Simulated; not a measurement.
**Ta2O5: band edges, effective masses and transport**

Wanted: the gap, valleys, effective masses and constant-relaxation-time transport of Ta2O5.

Method: DFT PBEsol, scalar-relativistic, plane waves, PAW; PAW set soft_1.

### Step 1. Starting point

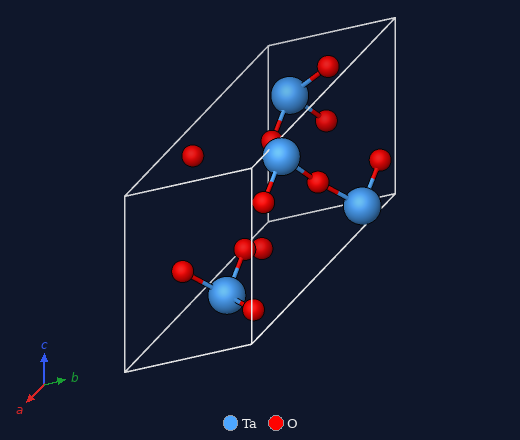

The cell as given, from a free direction (tantalum blue, oxygen red). This picture shows the conventional cell, with its axes. Bonds to atoms that aren't drawn are left out. Some periodic images of atoms are drawn too.

As a file:

```cif
data_structure
_symmetry_space_group_name_H-M 'P 1'
_symmetry_Int_Tables_number 1
_cell_length_a 5.5310
_cell_length_b 5.5310
_cell_length_c 6.1096
_cell_angle_alpha 123.096
_cell_angle_beta 123.096
_cell_angle_gamma 73.952
_cell_volume 131.11
loop_
_atom_site_label
_atom_site_type_symbol
_atom_site_fract_x
_atom_site_fract_y
_atom_site_fract_z
_atom_site_occupancy
Ta1 Ta 0.23193 0.20527 0.11909 1
Ta2 Ta 0.79473 0.76807 0.88091 1
O3 O 0.54314 0.45686 0.50000 1
O4 O 0.49722 0.98316 0.96889 1
O5 O 0.91792 0.89279 0.72631 1
O6 O 0.10721 0.08208 0.27369 1
O7 O 0.01684 0.50278 0.03111 1
```

### Step 2. A first look on a coarse mesh

A cheap first run: it tells metal from semiconductor and sets the mesh and the occupations of what follows.

Input file input.yaml:

```yaml
crystal:
  lattice:
    - [4.418622, -3.326762, 0.0]
    - [4.418622, 3.326762, 0.0]
    - [-4.175894, 0.0, 4.459733]
  atoms:
    - { symbol: Ta, position: [0.231933, 0.205266, 0.119088] }
    - { symbol: Ta, position: [0.794734, 0.768067, 0.880912] }
    - { symbol: O, position: [0.54314, 0.45686, 0.5] }
    - { symbol: O, position: [0.497217, 0.983163, 0.968889] }
    - { symbol: O, position: [0.917923, 0.892786, 0.726311] }
    - { symbol: O, position: [0.107214, 0.082077, 0.273689] }
    - { symbol: O, position: [0.016837, 0.502783, 0.031111] }
kpoints:
  mp_grid: { grid: [4, 4, 4] }
hamiltonian:
  xc: pbesol
  pseudopotentials: { kind: paw, paw: { folder: soft_1 }, xc_functional: pbe }
scf:
  occupations: { method: gaussian, width: 0.1 }
output:
  forces: true
  stress: true
  eigenvalues: true
basis:
  ecutwfc: 600.0
```

Run with:

```sh
> dft run input.yaml --threads 4 --pin off --max-ram 16384MiB --backend cpu --events-out ev --progress --plain --runs-dir out
```

Numbers of over 12 decimals in the logs are rounded to 6 here.

The program printed:

```text
Engine: dft, aarch64-unknown-linux-gnu
Pseudopotentials: kind: paw
Pseudopotential: Ta, paw, valence charge 13, recommended cutoff 420 eV (normal), soft_1/Ta.paw
Pseudopotential: O, paw, valence charge 6, recommended cutoff 420 eV (normal), soft_1/O.paw
Functional definition: PBEsol
  exchange = pbesol_x
  correlation = pbesol_c
Crystal: 7 atoms, lattice volume = 131.114 Å³
Basis set: ecut = 600 eV, 4377 PW (Γ), exchange–correlation on 90×90×100 points (8 copies of the dense FFT grid, shifted against one another)
Bands: 35, of which v1, the nominal top of the filled ones, is band 28 counted from 1 (27 counted from 0)
Symmetry: 2 space group operations
Space group: C2 (ITA 5), of the structure as read, at distance tolerance 5.1e-5 Å
k-points: 24 of 64 (time reversal used)
Non-local potential: Ta, projectors of the file, l = 0: 3, l = 1: 2, l = 2: 2, l = 3: 1
Non-local potential: O, projectors of the file, l = 0: 2, l = 1: 2, l = 2: 1
PAW form: soft (Blöchl's): semilocal exchange-correlation on the pseudo side does not see the compensation charge
PAW frozen core: Ta, regenerated for the run's functional, and the local potential with it (the file was generated under x = pbe(κ = 0.804, μ = 0.219515), c = pbe(β = 0.066725))
PAW frozen core: O, regenerated for the run's functional, and the local potential with it (the file was generated under x = pbe(κ = 0.804, μ = 0.219515), c = pbe(β = 0.066725))
PAW one-centre angular grid: Ta, 590 points (default); XC on 64 Gauss nodes
PAW one-centre angular grid: O, 110 points (default); XC on 64 Gauss nodes
Initial density: superposition of atomic densities (chi_scale 0.1, normalization cell, long waves kept (reshape's long-wave potential 0.01 eV rms))
Initial wavefunctions: pseudopotential atomic-orbital guess
Functional: x = pbesol(κ = 0.804, μ = 0.123457), c = pbesol(β = 0.046)
SCF iter   1: F=—  HF=-22426.475793 eV  |F-HF|=—  |Δ(HF+E_count)|=         —  Δρ=5.33e-2  dr2=3.83e0  ethr=3.10e-3  ⟨swp⟩=5.4  Hψ=3236  notcnv=0
preconditioner: auto → Resta (q_TF=auto, 2.368 Å⁻¹)  ε∞=4.2  [insulator: Δε(μ)=3.444 eV  Ē_g=11.410 eV  σ=0.100 eV  W_gap=1.00  n_scr=26 (ndim 8)  ℏωp=20.5 eV  f_vac=0.206  D(μ)=0.00/eV (n_scr^D=0)  ε∞_Penn≈4.2]
SCF iter   2: F=—  HF=-22425.738863 eV  |F-HF|=—  |Δ(HF+E_count)|=   7.37e-1  Δρ=2.97e-2  dr2=1.06e0  ethr=3.10e-3  ⟨swp⟩=2.0  Hψ=1504  notcnv=0  defer=49
SCF iter   3: F=—  HF=-22425.576232 eV  |F-HF|=—  |Δ(HF+E_count)|=   1.63e-1  Δρ=1.60e-2  dr2=4.33e-1  ethr=1.89e-3  ⟨swp⟩=2.1  Hψ=1273  notcnv=0  defer=25
automatic band count: iteration 3 solves 34 bands in place of 35: the levels show a gap, and the empty bands left out lie too high to hold charge; the band table lists the bands solved (type scf.n_extra_bands for more)
SCF iter   4: F=—  HF=-22425.502734 eV  |F-HF|=—  |Δ(HF+E_count)|=   7.35e-2  Δρ=3.82e-3  dr2=2.30e-2  ethr=7.73e-4  ⟨swp⟩=2.3  Hψ=1488  notcnv=0  defer=37
SCF iter   5: F=—  HF=-22425.523128 eV  |F-HF|=—  |Δ(HF+E_count)|=   2.04e-2  Δρ=2.04e-3  dr2=5.77e-3  ethr=4.11e-5  ⟨swp⟩=2.0  Hψ=1194  notcnv=0  defer=37
SCF iter   6: F=—  HF=-22425.524805 eV  |F-HF|=—  |Δ(HF+E_count)|=   1.68e-3  Δρ=9.83e-4  dr2=1.57e-3  ethr=1.03e-5  ⟨swp⟩=2.0  Hψ=1177  notcnv=0  defer=14
automatic band count: iteration 6 solves 33 bands in place of 34: the levels show a gap, and the empty bands left out lie too high to hold charge; the band table lists the bands solved (type scf.n_extra_bands for more)
SCF iter   7: F=—  HF=-22425.526548 eV  |F-HF|=—  |Δ(HF+E_count)|=   1.74e-3  Δρ=2.85e-4  dr2=1.31e-4  ethr=2.80e-6  ⟨swp⟩=2.0  Hψ=1138  notcnv=0  defer=14
SCF iter   8: F=—  HF=-22425.526888 eV  |F-HF|=—  |Δ(HF+E_count)|=   3.40e-4  Δρ=1.83e-4  dr2=4.40e-5  ethr=2.34e-7  ⟨swp⟩=2.0  Hψ=1236  notcnv=0  defer=14
SCF iter   9: F=—  HF=-22425.526868 eV  |F-HF|=—  |Δ(HF+E_count)|=   1.99e-5  Δρ=7.21e-5  dr2=7.35e-6  ethr=7.85e-8  ⟨swp⟩=2.0  Hψ=1224  notcnv=0  defer=14
SCF iter  10: F=—  HF=-22425.526880 eV  |F-HF|=—  |Δ(HF+E_count)|=   1.18e-5  Δρ=1.82e-5  dr2=7.03e-7  ethr=1.31e-8  ⟨swp⟩=2.0  Hψ=1094  notcnv=0  defer=14
SCF iter  11: F=-22425.526882 eV  HF=-22425.526882 eV  |F-HF|=4.59e-8  |Δ(HF+E_count)|=   1.93e-6  Δρ=5.28e-6  dr2=5.99e-8  ethr=1.79e-10  ⟨swp⟩=7.4  Hψ=3768  notcnv=0
SCF 1 converged in 11 iterations: F = -22425.526882 eV  dr2 = 5.99e-8
  greatest PAW one-centre occupation: 0.999 electrons in one spin orbital (limit 2), on the Ta atom at site 1 (counted from 0), in its partial waves of l = 0
SCF converged after 11 iterations
Free energy (F): -22425.526882 eV
Harris-Foulkes:  -22425.526882 eV  (|F-HF|=4.59e-8)
Internal energy: -22425.526882 eV  (E = F + TS)
E sigma→0 (E₀):  -22425.526882 eV
Fermi energy:    4.415328 eV
--- Per-component energies (eV) ---
  E_band       = -746.273959
  E_kinetic    = 1607.609586
  E_local      = -5501.168208  (includes V_loc(G=0)·N_el)
  E_nonlocal   = 249.834463
  E_hartree    = 2116.680552
  E_xc         = -983.217763
  E_vxc        = -909.721478  (∫ρ·V_xc dr)
  E_paw        = -17147.602108  (= ΣΔE_a)
  E_vpaw       = -426.189742  (= ΣTr[D̂ρ^β])
  E_aug_tail   = 0.001003  (compensation charges beyond the density's cutoff)
  E_ewald      = -2768.268272
  E_core_change = 0.603865  (= ΣΔE_core)
  E_smearing   = -0.000000  (= −TS)
  E_closure    = 0.000000  (closes the sum)
  Σ components = -22425.526882   (vs F -22425.526882, Δ=0.00e0)
--- Forces (eV/Å), atoms counted from 1 ---
  atom   1  Ta    -0.21096882     0.01262106     0.04402521
  atom   2  Ta     0.21096882     0.01262106    -0.04402521
  atom   3  O      0.00000000     0.19695090    -0.00000000
  atom   4  O     -0.02336370    -0.09472524     0.12444176
  atom   5  O     -0.31604416    -0.01636225     0.51042132
  atom   6  O      0.31604416    -0.01636225    -0.51042132
  atom   7  O      0.02336370    -0.09472524    -0.12444176
  max |Σ_I F_I| component: 1.80e-5 eV/Å
--- Stress (GPa, compression-positive) ---
       -5.244704       0.000000      -0.678476
        0.000000      -3.966674      -0.000000
       -0.678477      -0.000000      -4.347793
  P = ⅓ Tr σ = -4.5197 GPa (-45.197 kbar)
--- Band table (eV; the first three rows and the last of 24) ---
  k-point 0: bands = [... 24 lower, 2.0173, 2.1407, 2.7357, 2.7673, 6.3864, 6.4096, 7.7801, 7.9128, ... 1 higher]
  k-point 1: bands = [... 24 lower, 1.9681, 2.0276, 2.3393, 2.4995, 6.6250, 6.8822, 7.7311, 8.0754, ... 1 higher]
  k-point 2: bands = [... 24 lower, 1.9146, 1.9593, 2.1878, 2.3427, 6.8348, 7.3908, 7.6435, 8.0485, ... 1 higher]
  k-point 23: bands = [... 24 lower, 1.8932, 2.3742, 2.5746, 2.6307, 6.0634, 6.8110, 7.9717, 8.0403, ... 1 higher]
```

Run time: 4.4 s. Hardware: 4 threads of Arm Neoverse V1, shared host; peak memory 0.53 GiB; 17 s of CPU time.

Reading the cycles: dr2 is the Hartree energy of the density residual (eV), the measure of convergence; HF is the Harris–Foulkes estimate of the energy, which meets the free energy F at convergence.

Numbers from this step:

```
free energy                         : -22425.5269 eV
pressure                            : -4.520 GPa
energy per atom                     : -3203.6467 eV
volume per atom                     : 18.73 Å³/atom
VBM k                               : 0, 0, 0
CBM k                               : -0.5, -0.5, -0.5
gap on the ground-state mesh        : 3.296 eV
direct gap on the ground-state mesh : 3.433 eV
```

Force by atom:

```csv
atom,x (eV/Å),y (eV/Å),z (eV/Å),size
Ta1,-0.211,0.013,0.044,0.216
Ta2,0.211,0.013,-0.044,0.216
O3,0.000,0.197,0.000,0.197
O4,-0.023,-0.095,0.124,0.158
O5,-0.316,-0.016,0.510,0.601
O6,0.316,-0.016,-0.510,0.601
O7,0.023,-0.095,-0.124,0.158
```

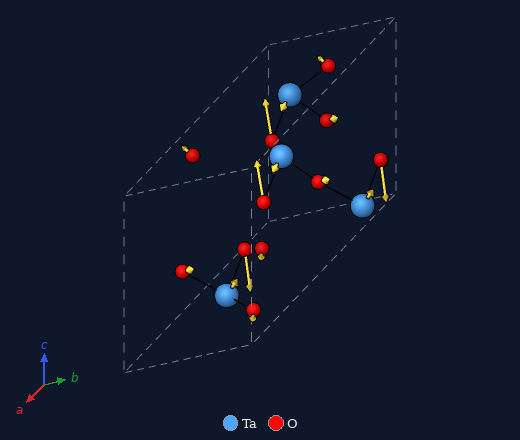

Force as arrows, the longest 0.601 eV/Å. Bonds to atoms that aren't drawn are left out. Some periodic images of atoms are drawn too.

The cell starts stretched (-4.5 GPa), and the mesh shows a gap of 3.30 eV.

### Step 3. Relaxation

Band edges move by tens of meV for each per cent of volume, so cell and ions are relaxed before anything is read from the bands.

input.yaml: that of step 2 with these lines changed.

```diff
@@ -19,3 +19,3 @@
 scf:
-  occupations: { method: gaussian, width: 0.1 }
+  occupations: { method: gaussian, width: 0.02 }
 output:
@@ -26 +26,6 @@
   ecutwfc: 600.0
+relax:
+  adjacent_minimum: "off"
+  f_tol: 0.005
+  max_steps: 80
+  cell: { stress_tol: 0.05 }
```

The program printed:

```text
[...]
Crystal: 7 atoms, lattice volume = 131.114 Å³
Basis set: ecut = 600 eV, 4377 PW (Γ), exchange–correlation on 90×90×100 points (8 copies of the dense FFT grid, shifted against one another)
Bands: 35, of which v1, the nominal top of the filled ones, is band 28 counted from 1 (27 counted from 0)
Symmetry: 2 space group operations
[...]
k-points: 24 of 64 (time reversal used)
[...]
SCF iter   1: F=—  HF=-22426.475914 eV  |F-HF|=—  |Δ(HF+E_count)|=         —  Δρ=5.33e-2  dr2=3.83e0  ethr=3.10e-3  ⟨swp⟩=5.7  Hψ=3220  notcnv=0
[...]
SCF iter  11: F=-22425.526882 eV  HF=-22425.526882 eV  |F-HF|=4.23e-8  |Δ(HF+E_count)|=   1.79e-6  Δρ=4.91e-6  dr2=5.30e-8  ethr=1.79e-10  ⟨swp⟩=9.8  Hψ=3998  notcnv=0
SCF 1 converged in 11 iterations: F = -22425.526882 eV  dr2 = 5.30e-8
[...]
relax step   1: F+E_penalty+E_count = -22425.52688170 eV  Δ(F+E_penalty+E_count) = +0.000e0 eV  max|allowed force component| = 5.104e-1 eV/Å  Δτ_max = 0.0000 Å  P = -4.520 GPa  Ω = 131.114 Å³  (11 SCF iters, dr2 threshold 1.00e-7 eV, accepted)
Crystal: 7 atoms, lattice volume = 126.657 Å³
Basis set: ecut = 600 eV, 4193 PW (Γ), exchange–correlation on 90×90×100 points (8 copies of the dense FFT grid, shifted against one another)
[...]
iter 1 solved again at ethr=5.08e-5 eV; its pass at ethr=3.10e-3 eV (dr2=2.85e-2 eV) is discarded
[...]
SCF iter   8: F=-22425.583181 eV  HF=-22425.583181 eV  |F-HF|=1.19e-7  |Δ(HF+E_count)|=   2.99e-6  Δρ=1.29e-5  dr2=2.24e-7  ethr=1.25e-9  ⟨swp⟩=7.4  Hψ=3442  notcnv=0
SCF 2 converged in 8 iterations: F = -22425.583181 eV  dr2 = 2.24e-7
relax step   2: F+E_penalty+E_count = -22425.58318111 eV  Δ(F+E_penalty+E_count) = -5.630e-2 eV  max|allowed force component| = 2.360e-1 eV/Å  Δτ_max = 0.0187 Å  P = +0.436 GPa  Ω = 126.657 Å³  energy of the carried Pulay correction = +2.731e-4 eV  (8 SCF iters, dr2 threshold 7.00e-7 eV, accepted)
Crystal: 7 atoms, lattice volume = 127.169 Å³
Basis set: ecut = 600 eV, 4209 PW (Γ), exchange–correlation on 90×90×100 points (8 copies of the dense FFT grid, shifted against one another)
[...]
SCF iter   6: F=-22425.588335 eV  HF=-22425.588335 eV  |F-HF|=1.94e-8  |Δ(HF+E_count)|=   3.06e-7  Δρ=1.85e-5  dr2=4.05e-7  ethr=1.25e-9  ⟨swp⟩=6.5  Hψ=3552  notcnv=0
SCF 3 converged in 6 iterations: F = -22425.588335 eV  dr2 = 4.05e-7
relax step   3: F+E_penalty+E_count = -22425.58833533 eV  Δ(F+E_penalty+E_count) = -5.154e-3 eV  max|allowed force component| = 1.619e-1 eV/Å  Δτ_max = 0.0163 Å  P = +0.348 GPa  Ω = 127.169 Å³  energy of the carried Pulay correction = +2.412e-4 eV  (6 SCF iters, dr2 threshold 7.00e-7 eV, accepted)
[...]
relax step   4: F+E_penalty+E_count = -22425.59163592 eV  Δ(F+E_penalty+E_count) = -3.301e-3 eV  max|allowed force component| = 7.317e-2 eV/Å  Δτ_max = 0.0076 Å  P = +0.082 GPa  Ω = 127.080 Å³  energy of the carried Pulay correction = +2.467e-4 eV  (5 SCF iters, dr2 threshold 7.00e-7 eV, accepted)
[...]
relax step   5: F+E_penalty+E_count = -22425.60770780 eV  Δ(F+E_penalty+E_count) = -1.607e-2 eV  max|allowed force component| = 9.255e-2 eV/Å  Δτ_max = 0.1238 Å  P = -0.062 GPa  Ω = 125.672 Å³  energy of the carried Pulay correction = +3.347e-4 eV  (8 SCF iters, dr2 threshold 3.35e-7 eV, accepted)
[...]
relax step   6: F+E_penalty+E_count = -22425.60856643 eV  Δ(F+E_penalty+E_count) = -8.586e-4 eV  max|allowed force component| = 1.062e-2 eV/Å  Δτ_max = 0.0191 Å  P = -0.002 GPa  Ω = 125.521 Å³  energy of the carried Pulay correction = +3.442e-4 eV  (6 SCF iters, dr2 threshold 5.35e-7 eV, accepted)
[...]
relax step   7: F+E_penalty+E_count = -22425.60858577 eV  Δ(F+E_penalty+E_count) = -1.934e-5 eV  max|allowed force component| = 5.761e-4 eV/Å  Δτ_max = 0.0030 Å  P = -0.001 GPa  Ω = 125.481 Å³  energy of the carried Pulay correction = +3.467e-4 eV  (7 SCF iters, dr2 threshold 7.05e-9 eV, accepted)
Basis set: ecut = 600 eV, 4173 PW (Γ), exchange–correlation on 90×90×96 points (8 copies of the dense FFT grid, shifted against one another)
[...]
SCF iter   5: F=-22425.608302 eV  HF=-22425.608302 eV  |F-HF|=6.18e-11  |Δ(HF+E_count)|=  5.64e-10  Δρ=1.62e-7  dr2=3.61e-11  ethr=1.00e-12  ⟨swp⟩=5.0  Hψ=3008  notcnv=0
SCF 8 converged in 5 iterations: F = -22425.608302 eV  dr2 = 3.61e-11
relax step   8: F+E_penalty+E_count = -22425.60830221 eV  Δ(F+E_penalty+E_count) = +2.836e-4 eV  max|allowed force component| = 6.773e-4 eV/Å  Δτ_max = 0.0000 Å  P = -0.002 GPa  Ω = 125.481 Å³  stress off target by 5.71e-3 GPa  SCF on the basis re-selected at this cell (its energy is not comparable with the rows above)  (5 SCF iters)
basis re-selected at this cell: Δ(F+E_penalty+E_count) = +2.836e-4 eV, ΔP = -0.001 GPa vs the last step (what re-selecting the basis moved, of the pressure what is left beyond the Pulay correction that the steps carried, after the strain that the cell walked since its last selection, with what the two solves' SCF thresholds leave and, on support functions, any second-order correction that the steps lacked; it is no measure of the basis error at this ecutwfc). The dense FFT grid was sized anew with the basis: this SCF ran on 45×45×48 points, the steps before it on 45×45×50, so part of this shift can come from that change (see relax.cell in the input reference). [rest of the remark cut]
SCF converged after 5 iterations
Free energy (F): -22425.608302 eV
[...]
Internal energy: -22425.608302 eV  (E = F + TS)
E sigma→0 (E₀):  -22425.608302 eV
Fermi energy:    4.899833 eV
[...]
--- Forces (eV/Å), atoms counted from 1 ---
  atom   1  Ta     0.00003987    -0.00013947    -0.00041612
  atom   2  Ta    -0.00003987    -0.00013947     0.00041612
  atom   3  O     -0.00000000     0.00034289    -0.00000000
  atom   4  O     -0.00012722     0.00001450     0.00032331
  atom   5  O      0.00067731    -0.00004815    -0.00028232
  atom   6  O     -0.00067731    -0.00004815     0.00028232
  atom   7  O      0.00012722     0.00001450    -0.00032331
  max |Σ_I F_I| component: 3.34e-6 eV/Å
--- Stress (GPa, compression-positive) ---
       -0.001291       0.000000       0.004094
        0.000000      -0.005708      -0.000000
        0.004094      -0.000000       0.000354
  P = ⅓ Tr σ = -0.0022 GPa (-0.022 kbar)
--- Band table (eV; the first three rows and the last of 24) ---
  k-point 0: bands = [... 24 lower, 2.4144, 2.5845, 3.1241, 3.2815, 6.8447, 6.9921, 8.3059, 8.5051, ... 3 higher]
  k-point 1: bands = [... 24 lower, 2.3076, 2.4634, 2.7609, 2.8612, 7.1852, 7.4410, 8.3709, 8.6489, ... 3 higher]
  k-point 2: bands = [... 24 lower, 2.2207, 2.3165, 2.6105, 2.7186, 7.3627, 8.0529, 8.2614, 8.6683, ... 3 higher]
  k-point 23: bands = [... 24 lower, 2.1719, 2.7788, 3.0125, 3.1276, 6.5182, 7.4333, 8.5856, 8.8312, ... 3 higher]
--- Relaxed structure (7 steps of the walk, 7 accepted, 1 SCFs on fresh bases) ---
  F+E_penalty+E_count = -22425.60830221 eV   max|allowed force component| = 6.773e-4 eV/Å   (the final SCF, on the basis selected at the relaxed cell)
  cell:  # Å, volume = 125.4810 Å³
    - [4.280891, -3.349581, 0.094989]
    - [4.280891, 3.349581, 0.094989]
    - [-3.949856, 0, 4.287813]
  atoms:
    - { symbol: Ta, position: [0.234522, 0.203398, 0.119227] }
    - { symbol: Ta, position: [0.796602, 0.765478, 0.880773] }
    - { symbol: O, position: [0.515674, 0.484326, 0.500000] }
    - { symbol: O, position: [0.515503, 0.984417, 0.999881] }
    - { symbol: O, position: [0.925146, 0.894033, 0.721663] }
    - { symbol: O, position: [0.105967, 0.074854, 0.278337] }
    - { symbol: O, position: [0.015583, 0.484497, 0.000119254] }
```

Elapsed: 33 s, on 4 threads; peak memory 0.59 GiB; 2.1 min of CPU time.

The steps of the relaxation:

```csv
step,energy less that of the first step (eV),largest force component (eV/Å),pressure (GPa),volume (Å³)
1,0.0000,0.5104,-4.52,131.11
2,-0.0563,0.2360,0.44,126.66
3,-0.0615,0.1619,0.35,127.17
4,-0.0648,0.0732,0.08,127.08
5,-0.0808,0.0926,-0.06,125.67
6,-0.0817,0.0106,0.00,125.52
7,-0.0817,0.0006,0.00,125.48
8*,-0.0814,0.0007,0.00,125.48
```

Relaxation steps marked * repeat the geometry before them on a plane-wave basis chosen anew for their cell, so energy and pressure can jump there.

Forces are held to the 2 operations that the run works with; a distortion that breaks them can't arise in this run.

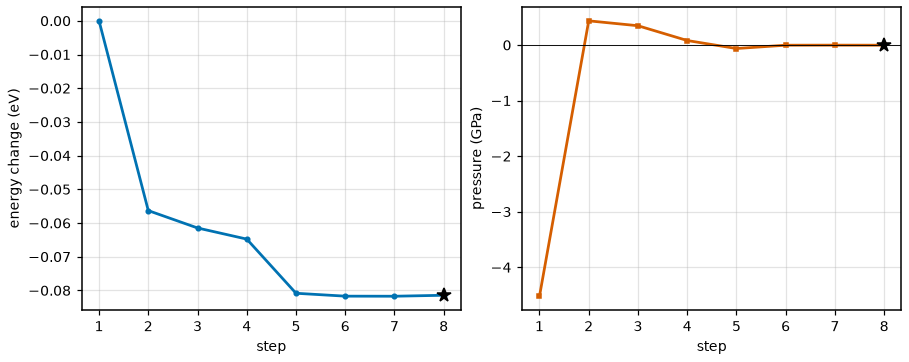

Energy and pressure along the relaxation. Stars mark steps on a basis chosen anew.

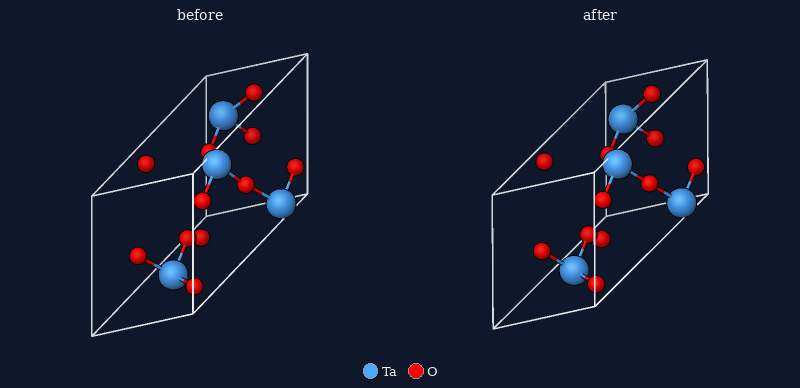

The structure before and after the relaxation, drawn at the same scale. Bonds to atoms that aren't drawn are left out.

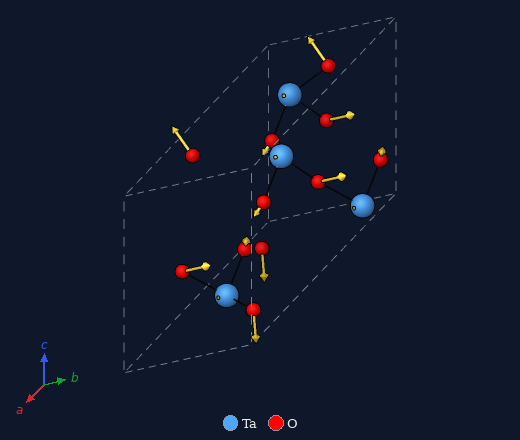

Displacements in the relaxation, exaggerated, measured against the changing cell; the longest in the cell stands for 0.18 Å. Bonds to atoms that aren't drawn are left out. Some periodic images of atoms are drawn too.

```csv
cell as run,before,after,change
a (Å),5.531,5.436,-1.7 %
b (Å),5.531,5.436,-1.7 %
c (Å),6.110,5.830,-4.6 %
α (°),123.10,121.38,-1.4 %
β (°),123.10,121.38,-1.4 %
γ (°),73.95,76.07,+2.9 %
volume (Å³/atom),18.73,17.93,-4.3 %
```

The atoms that moved most (Å, as changes of fractional coordinates times the final cell):

```csv
atom,dx,dy,dz,length
O3,0.000,0.184,0.000,0.184
O7,0.039,-0.057,-0.135,0.151
O4,-0.039,-0.057,0.135,0.151
O5,0.055,-0.020,-0.019,0.061
O6,-0.055,-0.020,0.019,0.061
Ta1,0.003,-0.015,0.001,0.015
Ta2,-0.003,-0.015,-0.001,0.015
```

Numbers from this step:

| Quantity | Value |
| --- | --- |
| free energy | -22425.6083 eV |
| pressure | -0.002215 GPa |
| energy per atom | -3203.6583 eV |
| volume per atom | 17.93 Å³/atom |
| gap on the ground-state mesh | 3.237 eV |
| direct gap on the ground-state mesh | 3.391 eV |

The relaxation ends with a largest force component of 6.8e-4 eV/Å and a pressure of 0.00 GPa.

[end of part 1 of 3]

[Launcher and loader lines and one remark on files are left out of these logs.]

[Logs are printed without paths, hosts, clocks, repeated set-up lines and the standing remarks that a program may print on its own settings, such as how far it seeks lower states.]

[Hosts, paths, dates, database ids (printed as entryN), source tags and the programs' standing remarks are cut or masked in the printed files.]
